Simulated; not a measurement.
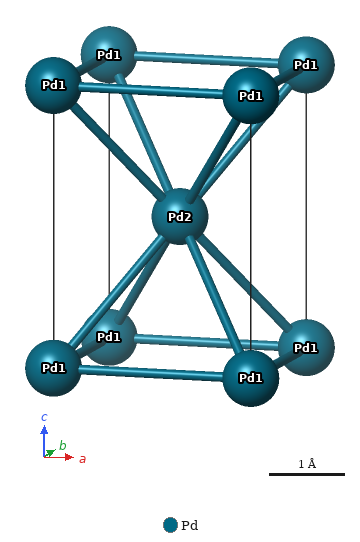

*The structure as given in the input (ball-and-stick view of the reduced cell, seen slightly off an axis; atoms are numbered from 1 in the order of the input).*

Near neighbours in the crystal (not all of them lie inside the picture): Pd has 12 Pd at 2.72 to 2.81 Å.

# Single-point calculation of Pd

Pd (2 atoms in the cell), computed with DFT, revPBE, plane waves, PAW, no spin polarisation.

The structure derives from a Materials Project entry. Figures and captions count atoms from 1; the log counts them from 0 in places.

**Output**
```
Engine: dft, aarch64-unknown-linux-gnu
Pseudopotentials: kind: paw
Pseudopotential: Pd, paw, valence charge 18, recommended cutoff 420 eV (normal), Pd.paw
Functional definition: revPBE
  parameter kappa = 1.245
  parameter beta = 0.06672455060314922
  exchange = pbe_x(kappa = kappa, mu = beta*pi^2/3)
  correlation = pbe_c(beta = beta)
Crystal: 2 atoms, lattice volume = 30.227 Å³
Basis set: ecut = 420 eV, 597 PW (Γ), exchange–correlation on 54×54×40 points (8 copies of the dense FFT grid, shifted against one another)
Bands: 22, of which v1, the nominal top of the filled ones, is band 18 counted from 1 (17 counted from 0)
Symmetry: 8 space group operations
Space group: C2/m (ITA 12), of the structure as read, at distance tolerance 3.1e-5 Å
k-points: 385 of 1377
Non-local potential: Pd, projectors of the file, l = 0: 2, l = 1: 2, l = 2: 2, l = 3: 1
PAW form: soft (Blöchl's): semilocal exchange-correlation on the pseudo side does not see the compensation charge
PAW frozen core: Pd, regenerated for the run's functional, and the local potential with it (the file was generated under x = pbe(κ = 0.804, μ = 0.2195149727645171), c = pbe(β = 0.06672455060314922))
PAW one-centre angular grid: Pd, 590 points (default); XC on 64 Gauss nodes
Initial density: superposition of atomic densities (neutral atoms: chi_scale 0, normalization atom), corrected by the library's trained network
Initial wavefunctions: pseudopotential atomic-orbital guess
Functional: x = revpbe(κ = 1.245, μ = 0.2195149727645171), c = pbe(β = 0.06672455060314922)
SCF iter   1: F=—  HF=-13956.672976 eV  |F-HF|=—  |Δ(HF+E_count)|=         —  Δρ=6.98e-3  dr2=1.21e-2  ethr=1.77e-3  ⟨swp⟩=5.0  Hψ=38161  notcnv=0
preconditioner: auto → Kerker (q_TF=auto, 2.809 Å⁻¹)  [metal: Δε(μ)=0.005 eV  Ē_g=9.180 eV  σ=0.100 eV  W_gap=0.03  n_scr=14 (ndim 8)  ℏωp=30.2 eV  f_vac=0.000  D(μ)=5.08/eV (n_scr^D=90)]
SCF iter   2: F=—  HF=-13956.670791 eV  |F-HF|=—  |Δ(HF+E_count)|=   2.19e-3  Δρ=3.14e-3  dr2=2.25e-3  ethr=3.36e-5  ⟨swp⟩=1.0  Hψ=11580  notcnv=0
SCF iter   3: F=—  HF=-13956.670485 eV  |F-HF|=—  |Δ(HF+E_count)|=   3.06e-4  Δρ=6.54e-4  dr2=9.31e-5  ethr=6.26e-6  ⟨swp⟩=2.3  Hψ=11278  notcnv=0
SCF iter   4: F=—  HF=-13956.670479 eV  |F-HF|=—  |Δ(HF+E_count)|=   6.04e-6  Δρ=1.25e-4  dr2=2.52e-6  ethr=2.59e-7  ⟨swp⟩=2.2  Hψ=11405  notcnv=0
SCF iter   5: F=—  HF=-13956.670480 eV  |F-HF|=—  |Δ(HF+E_count)|=   1.32e-6  Δρ=2.49e-5  dr2=1.59e-7  ethr=7.00e-9  ⟨swp⟩=2.5  Hψ=13405  notcnv=0
SCF iter   6: F=-13956.670481 eV  HF=-13956.670481 eV  |F-HF|=3.57e-10  |Δ(HF+E_count)|=   4.11e-8  Δρ=6.05e-6  dr2=7.75e-9  ethr=2.78e-10  ⟨swp⟩=4.0  Hψ=27220  notcnv=0
SCF 1 converged in 6 iterations: F = -13956.670481 eV  dr2 = 7.75e-9
  greatest PAW one-centre occupation: 1.000 electrons in one spin orbital (limit 2), on the Pd atom at site 1 (counted from 0), in its partial waves of l = 0
SCF converged after 6 iterations
Free energy (F): -13956.670481 eV
Harris-Foulkes:  -13956.670481 eV  (|F-HF|=3.57e-10)
Internal energy: -13956.645205 eV  (E = F + TS)
E sigma→0 (E₀):  -13956.657843 eV
Entropy (-TS):   -0.025276 eV (-12.638 meV/atom)
Fermi energy:    19.231875 eV
--- Per-component energies (eV) ---
  E_band       = -289.964894
  E_kinetic    = 1027.360021
  E_local      = -3567.158595  (includes V_loc(G=0)·N_el)
  E_nonlocal   = 433.145319
  E_hartree    = 1448.957230
  E_xc         = -337.624953
  E_vxc        = -423.149813  (∫ρ·V_xc dr)
  E_paw        = -7511.340515  (= ΣΔE_a)
  E_vpaw       = -658.080557  (= ΣTr[D̂ρ^β])
  E_aug_tail   = 0.000434  (compensation charges beyond the density's cutoff)
  E_ewald      = -5449.827822
  E_core_change = -0.156323  (= ΣΔE_core)
  E_smearing   = -0.025276  (= −TS)
  E_closure    = -0.000000  (closes the sum)
  Σ components = -13956.670481   (vs F -13956.670481, Δ=0.00e0)
--- Forces (eV/Å), atoms counted from 1 ---
  atom   1  Pd    -0.00000000    -0.00000000     0.00000000
  atom   2  Pd    -0.00000000    -0.00000000     0.00000000
  max |Σ_I F_I| component: 2.84e-29 eV/Å
--- Stress (GPa, compression-positive) ---
        7.171112      -0.000000      -0.020235
       -0.000000       7.237300       0.000000
       -0.020237       0.000000       3.299015
  P = ⅓ Tr σ = 5.9025 GPa (59.025 kbar)
--- Band table (eV; the first three rows and the last of 385) ---
  k-point 0: bands = ["-64.7993", "-64.7291", "-30.6912", "-30.5103", "-30.4376", "-30.3247", "-30.3240", "-30.3134", "12.3176", "14.0607", "14.3662", "16.1692", "16.7187", "16.7188", "17.7612", "18.3375", "19.1617", "19.3224", "19.7372", "23.0190", "30.2920", "31.8494"]
  k-point 1: bands = ["-64.7974", "-64.7291", "-30.6852", "-30.5164", "-30.4378", "-30.3288", "-30.3287", "-30.3244", "12.4697", "14.1517", "14.4614", "16.0960", "16.7898", "16.7900", "17.6736", "18.3654", "18.8933", "19.0297", "19.7373", "23.5518", "30.2452", "31.6805"]
  k-point 2: bands = ["-64.7920", "-64.7291", "-30.6679", "-30.5339", "-30.4383", "-30.3597", "-30.3399", "-30.3385", "12.9084", "14.4006", "14.7451", "15.8916", "16.9995", "16.9996", "17.4433", "18.0117", "18.4459", "18.6783", "19.7377", "24.7390", "30.1173", "31.0073"]
  k-point 384: bands = ["-64.7531", "-64.7493", "-30.6856", "-30.6735", "-30.4031", "-30.3887", "-30.3682", "-30.3572", "14.2925", "14.3986", "16.1942", "16.2718", "16.8413", "16.8425", "18.0390", "18.3363", "18.8184", "19.0780", "20.0978", "21.2732", "27.0854", "28.0695"]
```

This output came from the following input.

**Input file**
```yaml
crystal:
  lattice:
    - [3.8482919875, 0.0, -0.0032005721]
    - [0.0, 3.8482933184, 0.0]
    - [-1.9258334975, 0.0, 2.042670821]
  atoms:
    - { symbol: Pd, position: [0.0, 0.0, 0.0] }
    - { symbol: Pd, position: [0.5, 0.5, 0.0] }
basis:
  ecutwfc: 420
kpoints:
  mp_grid: { grid: [9, 9, 17] }
hamiltonian:
  xc: revpbe
scf:
  occupations: { method: gaussian, width: 0.1 }
output:
  forces: true
  eigenvalues: true
  stress: true
```

Run as:
```bash
dft run input.yaml --threads 4 --pin off --max-ram 8192MiB --backend cpu --events-out ev --progress --plain --runs-dir out
```

**Summary**

- outcome: converged
- space group (tolerance 0.01 Å): I4/mmm (139)
- electrons treated: 36
- free energy: −13956.6705 eV
- Fermi energy: 19.232 eV
- gap on the k-point mesh: none (metallic)
- pressure: 5.90 GPa
- largest force (length of the vector): under 0.001 eV/Å
- hardware: 4 threads of Arm Neoverse V1, 24 GiB of memory available, shared host
- wall time: 3 s (CPU time 11 s)
- peak memory: 0.46 GiB

**Notes**

Settings chosen away from the usual ones: hamiltonian.xc set to revpbe (from pbe).
